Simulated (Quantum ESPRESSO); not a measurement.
**Bands by layer and vacuum level of monolayer T-ZrS2, strain +2 %**

Wanted: the bands by layer, the work function or ionisation potential, and valence spectra of monolayer T-ZrS2, strain +2 %.

Method: DFT, PBEsol, plane waves, ultrasoft GBRV pseudopotentials, scalar-relativistic, in Quantum ESPRESSO 7.5.

## (1) Starting point

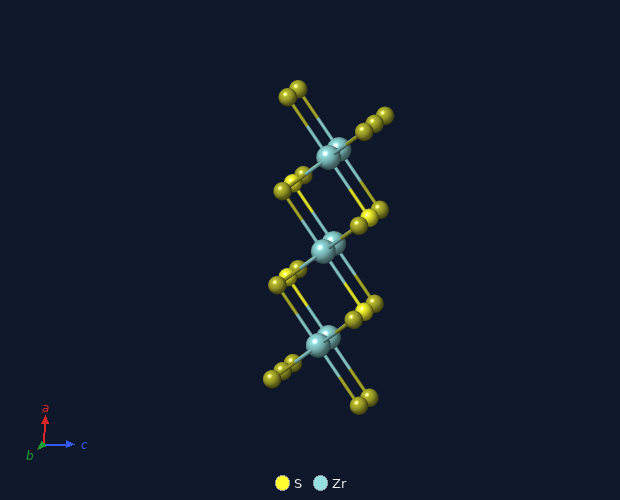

The cell as given, from the side, with the c axis across the page (sulfur yellow, zirconium light teal). 2×1×1 cells are drawn. Some periodic images of atoms are drawn too.

The cell holds 3 atoms: 2 S and 1 Zr. Cell: a = 3.703 Å, b = 3.703 Å, c = 17.916 Å, α = 90.0°, β = 90.0°, γ = 120.0°. It derives from ZrS2. How the cell was made: sheets cut from a layered crystal; 1 sheet; biaxial strain (%): 2. Regions: L1, 1 atom (1 S); L2, 1 atom (1 Zr); L3, 1 atom (1 S). Vacuum lies along c.

## (2) Relaxation

The cut or typed positions aren't at rest, and spectra shift with geometry, so the relaxation comes first. A dispersion term is on.

Contents of relax.in:

```
&control
  calculation = 'relax'
  prefix = 'pes'
  outdir = './tmp'
  pseudo_dir = './pp'
  tprnfor = .true.
  nstep = 45
  forc_conv_thr = 0.00117
/
&system
  ibrav = 0
  nat = 3
  ntyp = 2
  ecutwfc = 40.0
  ecutrho = 200.0
  occupations = 'smearing'
  nbnd = 20
  smearing = 'fd'
  degauss = 0.00147
  vdw_corr = 'dft-d3'
  dftd3_version = 4
/
&electrons
  conv_thr = 1.8e-08
  mixing_beta = 0.3
  electron_maxstep = 120
  mixing_mode = 'local-TF'
/
&ions
/
ATOMIC_SPECIES
S 32.0600 s_pbesol_v1.4.uspp.F.UPF
Zr 91.2240 zr_pbesol_v1.uspp.F.UPF
CELL_PARAMETERS angstrom
 3.702599022 0.000000000 0.000000000
 -1.851299510 3.206544813 0.000000000
 0.000000000 0.000000000 17.915640000
ATOMIC_POSITIONS crystal
S 0.333333333 0.666666667 0.581371360
Zr 0.000000000 0.000000000 0.500000000
S 0.666666667 0.333333333 0.418628640
K_POINTS automatic
6 6 1 0 0 0
```

Run with:

```bash
> OMP_NUM_THREADS=1 mpirun -n 4 pw.x -nk 4 -in relax.in > relax.out
```

The program printed:

```text
Program PWSCF v.7.5 starts

     This program is part of the open-source Quantum ESPRESSO suite
     for quantum simulation of materials; please cite
         "P. Giannozzi et al., J. Phys.:Condens. Matter 21 395502 (2009);
         "P. Giannozzi et al., J. Phys.:Condens. Matter 29 465901 (2017);
         "P. Giannozzi et al., J. Chem. Phys. 152 154105 (2020);
          URL
     in publications or presentations arising from this work. More details at

     Parallel version (MPI & OpenMP), running on       4 processor cores
     Number of MPI processes:                 4
     Threads/MPI process:                     1

     MPI processes distributed on     1 nodes
     96916 MiB available memory on the printing compute node when the environment starts

     Current dimensions of program PWSCF are:
     Max number of different atomic species (ntypx) = 10
     Max number of k-points (npk) =  40000
     Max angular momentum in pseudopotentials (lmaxx) =  4
     Message from routine setup:
     using ibrav=0 with symmetry is DISCOURAGED, use correct ibrav instead

     K-points division:     npool     =       4
     Subspace diagonalization in iterative solution of the eigenvalue problem:
     a serial algorithm will be used

     G-vector sticks info
     --------------------
     sticks:   dense  smooth     PW     G-vecs:    dense   smooth      PW
     Sum         673     547    163                68553    49043    8121

     Using Slab Decomposition

     bravais-lattice index     =            0
     lattice parameter (alat)  =       6.9969  a.u.
     unit-cell volume          =    1435.3999 (a.u.)^3
     number of atoms/cell      =            3
     number of atomic types    =            2
     number of electrons       =        24.00
     number of Kohn-Sham states=           20
     kinetic-energy cutoff     =      40.0000  Ry
     charge density cutoff     =     200.0000  Ry
     scf convergence threshold =      1.8E-08
     mixing beta               =       0.3000
     number of iterations used =            8  local-TF  mixing
     energy convergence thresh.=      1.0E-04
     force convergence thresh. =      1.2E-03
     Exchange-correlation= SLA  PW   PSX  PSC
                           (   1   4  10   8   0   0   0)
     nstep                     =           45

     celldm(1)=   6.996898  celldm(2)=   0.000000  celldm(3)=   0.000000
     celldm(4)=   0.000000  celldm(5)=   0.000000  celldm(6)=   0.000000

     crystal axes: (cart. coord. in units of alat)
               a(1) = (   1.000000   0.000000   0.000000 )
               a(2) = (  -0.500000   0.866025   0.000000 )
               a(3) = (   0.000000   0.000000   4.838666 )

     reciprocal axes: (cart. coord. in units 2 pi/alat)
               b(1) = (  1.000000  0.577350 -0.000000 )
               b(2) = (  0.000000  1.154701  0.000000 )
               b(3) = (  0.000000 -0.000000  0.206669 )

     PseudoPot. # 1 for S  read from file:
     ./pp/s_pbesol_v1.4.uspp.F.UPF
     Pseudo is Ultrasoft + core correction, Zval =  6.0
     Generated by new atomic code, or converted to UPF format
     Using radial grid of  907 points,  6 beta functions with:
                l(1) =   0
                l(2) =   0
                l(3) =   1
                l(4) =   1
                l(5) =   2
                l(6) =   2
     Q(r) pseudized with  8 coefficients,  rinner =    1.300   1.300   1.300
                                                       1.300   1.300

     PseudoPot. # 2 for Zr read from file:
     ./pp/zr_pbesol_v1.uspp.F.UPF
     Pseudo is Ultrasoft + core correction, Zval = 12.0
     Generated by new atomic code, or converted to UPF format
     Using radial grid of  887 points,  6 beta functions with:
                l(1) =   0
                l(2) =   0
                l(3) =   1
                l(4) =   1
                l(5) =   2
                l(6) =   2
     Q(r) pseudized with  6 coefficients,  rinner =    1.200   1.200   1.200
                                                       1.200   1.200

     atomic species   valence    mass     pseudopotential
     S                 6.00    32.06000     S ( 1.00)
     Zr               12.00    91.22400     Zr( 1.00)

     12 Sym. Ops., with inversion, found

   Cartesian axes

     site n.     atom                  positions (alat units)
         1        S      tau(   1) = (  -0.0000000   0.5773503   2.8130618  )
         2        Zr     tau(   2) = (   0.0000000   0.0000000   2.4193330  )
         3        S      tau(   3) = (   0.5000000   0.2886751   2.0256042  )

     --------------------------------------------
     DFT-D3 Dispersion Correction (3-body terms):
     --------------------------------------------
       Reference C6 values for interpolation:

         atom   Coordination number   C6
         S          0.000           268.01
         S          0.995           261.99
         S          1.990           251.62
         Zr         0.000          3645.44
         Zr         1.935          1137.36
         Zr         3.911           917.38

       Values used:

         atom   Coordination number  R0_AB[au]  C6      C8
         S          3.118            3.128    251.62  12327.26
         Zr         8.984            3.836    917.38 152111.45
         S          3.118            3.128    251.62  12327.26

         Molecular C6 ( Ry / a.u.^6 ) =      3828.54

     number of k points=     7  Fermi-Dirac smearing, width (Ry)=  0.0015
                       cart. coord. in units 2pi/alat
        k(    1) = (   0.0000000   0.0000000   0.0000000), wk =   0.0555556
        k(    2) = (   0.0000000   0.1924501   0.0000000), wk =   0.3333333
        k(    3) = (   0.0000000   0.3849002   0.0000000), wk =   0.3333333
        k(    4) = (   0.0000000  -0.5773503   0.0000000), wk =   0.1666667
        k(    5) = (   0.1666667   0.2886751   0.0000000), wk =   0.3333333
        k(    6) = (   0.1666667   0.4811252   0.0000000), wk =   0.6666667
        k(    7) = (   0.3333333   0.5773503   0.0000000), wk =   0.1111111

     Dense  grid:    68553 G-vectors     FFT dimensions: (  32,  32, 160)

     Smooth grid:    49043 G-vectors     FFT dimensions: (  30,  30, 144)

     Estimated max dynamical RAM per process >     104.85 MB

     Estimated total dynamical RAM >     369.20 MB

     Initial potential from superposition of free atoms

     starting charge      23.9980, renormalised to      24.0000

     negative rho (up, down):  6.123E-02 0.000E+00
     Starting wfcs are   21 randomized atomic wfcs

     total cpu time spent up to now is        2.5 secs

[...]
ewald contribution        =     191.22361657 Ry
     DFT-D3 Dispersion         =      -0.04184850 Ry

     convergence has been achieved in  12 iterations

[...]
Forces acting on atoms (cartesian axes, Ry/au):

     atom    1 type  1   force =     0.00000000    0.00000000   -0.00382612
     atom    2 type  2   force =     0.00000000    0.00000000    0.00000000
     atom    3 type  1   force =     0.00000000    0.00000000    0.00382612

     Total force =     0.005411     Total SCF correction =     0.000026
     Energy error            =      4.9E-04 Ry
     Gradient error          =      3.8E-03 Ry/Bohr

     number of scf cycles    =   4
     number of bfgs steps    =   3

     energy             old  =    -147.5363981977 Ry
     energy             new  =    -147.5368897084 Ry

     CASE: energy            _new < energy            _old

     new trust radius        =       0.0175529946 bohr
     new conv_thr            =       0.0000000006 Ry

ATOMIC_POSITIONS (crystal)
S                0.3333333330        0.6666666670        0.5786362531
Zr               0.0000000000       -0.0000000000        0.5000000000
S                0.6666666670        0.3333333330        0.4213637469

     XML data file
     NEW-OLD atomic charge density approx. for the potential

[...]
per-process dynamical memory:    59.1 Mb

     Self-consistent Calculation

[...]
total energy              =    -147.53695109 Ry
[...]
iteration #  3     ecut=    40.00 Ry     beta= 0.30
     Davidson diagonalization with overlap
     ethr =  1.22E-07,  avg # of iterations =  2.0

[...]
total cpu time spent up to now is       58.6 secs

     total energy              =    -147.53695564 Ry
     estimated scf accuracy    <       0.00000134 Ry

     iteration #  4     ecut=    40.00 Ry     beta= 0.30
     Davidson diagonalization with overlap
     ethr =  5.58E-09,  avg # of iterations =  3.1

     negative rho (up, down):  6.354E-02 0.000E+00

     total cpu time spent up to now is       59.7 secs

     total energy              =    -147.53695588 Ry
     estimated scf accuracy    <       0.00000052 Ry

     iteration #  5     ecut=    40.00 Ry     beta= 0.30
     Davidson diagonalization with overlap
     ethr =  2.16E-09,  avg # of iterations =  2.0

     negative rho (up, down):  6.354E-02 0.000E+00

     total cpu time spent up to now is       60.8 secs

     total energy              =    -147.53695588 Ry
     estimated scf accuracy    <       0.00000017 Ry

     iteration #  6     ecut=    40.00 Ry     beta= 0.30
     Davidson diagonalization with overlap
     ethr =  7.20E-10,  avg # of iterations =  1.9

     negative rho (up, down):  6.355E-02 0.000E+00

     total cpu time spent up to now is       61.9 secs

     total energy              =    -147.53695586 Ry
     estimated scf accuracy    <       0.00000008 Ry

     iteration #  7     ecut=    40.00 Ry     beta= 0.30
     Davidson diagonalization with overlap
     ethr =  3.43E-10,  avg # of iterations =  2.0

     negative rho (up, down):  6.358E-02 0.000E+00

     total cpu time spent up to now is       62.9 secs

     total energy              =    -147.53695583 Ry
     estimated scf accuracy    <       0.00000004 Ry

     iteration #  8     ecut=    40.00 Ry     beta= 0.30
     Davidson diagonalization with overlap
     ethr =  1.82E-10,  avg # of iterations =  2.0

     negative rho (up, down):  6.359E-02 0.000E+00

     total cpu time spent up to now is       63.8 secs

     total energy              =    -147.53695582 Ry
     estimated scf accuracy    <       0.00000002 Ry

     iteration #  9     ecut=    40.00 Ry     beta= 0.30
     Davidson diagonalization with overlap
     ethr =  1.04E-10,  avg # of iterations =  2.0

     negative rho (up, down):  6.359E-02 0.000E+00

     total cpu time spent up to now is       64.8 secs

     total energy              =    -147.53695582 Ry
     estimated scf accuracy    <          2.5E-09 Ry

     iteration # 10     ecut=    40.00 Ry     beta= 0.30
     Davidson diagonalization with overlap
     ethr =  1.05E-11,  avg # of iterations =  2.1

     negative rho (up, down):  6.359E-02 0.000E+00

     total cpu time spent up to now is       65.3 secs

     End of self-consistent calculation

          k = 0.0000 0.0000 0.0000 (  6051 PWs)   bands (ev):

[...]
3.1935   3.3563   3.8183   4.3120

          k = 0.0000 0.1925 0.0000 (  6094 PWs)   bands (ev):

[...]
3.0366   4.0209   4.4811   4.8419

          k = 0.0000 0.3849 0.0000 (  6130 PWs)   bands (ev):

[...]
3.2228   4.5945   5.4162   5.7148

          k = 0.0000-0.5774 0.0000 (  6148 PWs)   bands (ev):

   -50.9406 -29.1545 -29.0024 -28.9596 -13.7158 -13.1967  -6.4404  -4.8915
    -4.6281  -4.3276  -3.2681  -3.1870  -0.9458   1.0810   1.3029   3.5029
     4.1582   4.2220   5.0267   6.3338

          k = 0.1667 0.2887 0.0000 (  6139 PWs)   bands (ev):

   -50.9471 -29.0504 -29.0240 -28.9515 -13.8779 -13.4553  -5.4450  -5.2293
    -4.8422  -4.1806  -3.7073  -2.5704  -0.0881   0.2172   1.2915   2.4304
     2.8637   4.9234   5.2734   5.8253

          k = 0.1667 0.4811 0.0000 (  6148 PWs)   bands (ev):

   -50.9406 -29.1219 -29.0040 -28.9920 -13.5931 -13.3331  -5.9922  -5.2823
    -4.5005  -4.1701  -3.9825  -3.2098  -0.2677   0.8469   1.1752   2.7858
     3.8658   5.2793   5.8248   6.3018

          k = 0.3333 0.5774 0.0000 (  6135 PWs)   bands (ev):

   -50.9384 -29.0764 -29.0764 -28.9965 -13.3939 -13.3939  -5.4279  -5.4279
    -5.3013  -3.9191  -3.9191  -3.6797   0.0398   0.9901   0.9901   3.1344
     3.1344   6.5415   6.8477   6.8477

     the Fermi energy is    -1.5922 ev

!    total energy              =    -147.53695581 Ry
     estimated scf accuracy    <          3.4E-10 Ry
     smearing contrib. (-TS)   =      -0.00000000 Ry
     internal energy E=F+TS    =    -147.53695581 Ry

     The total energy is F=E-TS. E is the sum of the following terms:
     one-electron contribution =    -610.64460617 Ry
     hartree contribution      =     305.51114374 Ry
     xc contribution           =     -34.35386481 Ry
     ewald contribution        =     191.99227101 Ry
     DFT-D3 Dispersion         =      -0.04189959 Ry

     convergence has been achieved in  10 iterations

     negative rho (up, down):  6.359E-02 0.000E+00

     Forces acting on atoms (cartesian axes, Ry/au):

     atom    1 type  1   force =    -0.00000000   -0.00000000    0.00006663
     atom    2 type  2   force =     0.00000000    0.00000000    0.00000000
     atom    3 type  1   force =    -0.00000000   -0.00000000   -0.00006663

     Total force =     0.000094     Total SCF correction =     0.000019
     SCF correction compared to forces is large: reduce conv_thr to get better values
     Energy error            =      6.6E-05 Ry
     Gradient error          =      6.7E-05 Ry/Bohr

     bfgs converged in   5 scf cycles and   4 bfgs steps
     (criteria: energy <  1.0E-04 Ry, force <  1.2E-03 Ry/Bohr)

     End of BFGS Geometry Optimization

     Final energy             =    -147.5369558141 Ry

     File ./tmp/pes.bfgs deleted, as requested
Begin final coordinates

ATOMIC_POSITIONS (crystal)
S                0.3333333330        0.6666666670        0.5786362531
Zr               0.0000000000       -0.0000000000        0.5000000000
S                0.6666666670        0.3333333330        0.4213637469
End final coordinates

     XML data file, charge density, pseudopotentials, collected wavefunctions

     Called by init_run:

     Called by electrons:

     Called by c_bands:

     Called by *egterg:

     Called by h_psi:
                                        0.00s GPU  (     478 calls)

     General routines

     Parallel routines

=------------------------------------------------------------------------------=
   JOB DONE.
=------------------------------------------------------------------------------=
```

Elapsed: 66 s, on 4 MPI ranks of Intel Xeon Platinum 8488C (Sapphire Rapids), shared host.

Step by step:

```tsv
step	energy less that of the first step (eV)	largest force (eV/Å)
1	0.0000	0.5145
2	-0.0097	0.4048
3	-0.0178	0.2834
4	-0.0244	0.0984
5	-0.0253	0.0017
```

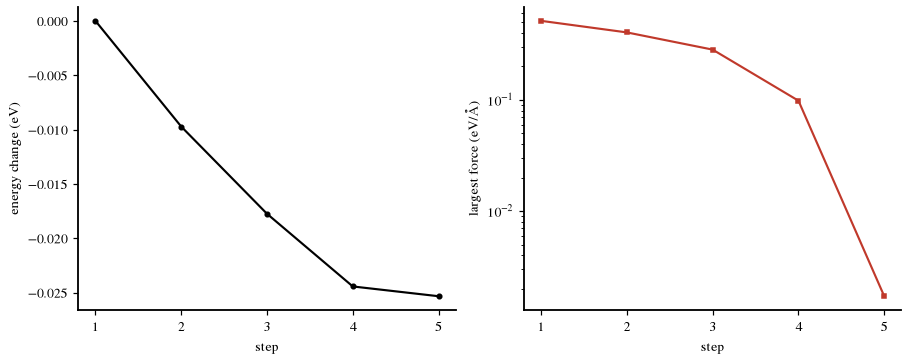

Energy and largest force along the relaxation.

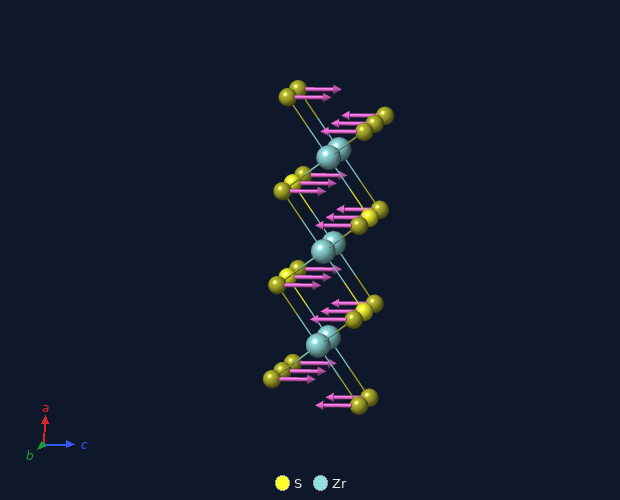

Displacements in the relaxation, exaggerated; the longest in the cell stands for 0.05 Å. 2×1×1 cells are drawn. Some periodic images of atoms are drawn too.

The atoms that moved most (Å):

```tsv
atom	dx	dy	dz	length
S1	0.000	0.000	-0.049	0.049
S3	0.000	0.000	0.049	0.049
```

The relaxed structure:

```
CELL_PARAMETERS angstrom
3.70260 0.00000 0.00000
-1.85130 3.20654 0.00000
0.00000 0.00000 17.91564
ATOMIC_POSITIONS crystal
S 0.33333 0.66667 0.57864
Zr 0.00000 0.00000 0.50000
S 0.66667 0.33333 0.42136
```

This step gave:

* free energy: -2007.3425 eV
* Fermi energy: -1.592 eV
* gap on the k-mesh: 1.274 eV

The relaxation ends 8.4 meV an atom lower, with a largest force of 0.0017 eV/Å.

(Continued in part 2 of 3.)

[Logs are printed without paths, hosts, clocks, repeated set-up lines and the standing remarks that a program may print on its own settings, such as how far it seeks lower states.]

[Hosts, paths, dates, database ids (printed as entryN), source tags and the programs' standing remarks are cut or masked in the printed files.]

[Maps of the electrostatic potential energy from the unnamed code leave out the sawtooth potential of an applied field or a dipole correction, so their vacuum need not be flat; work functions include it.]
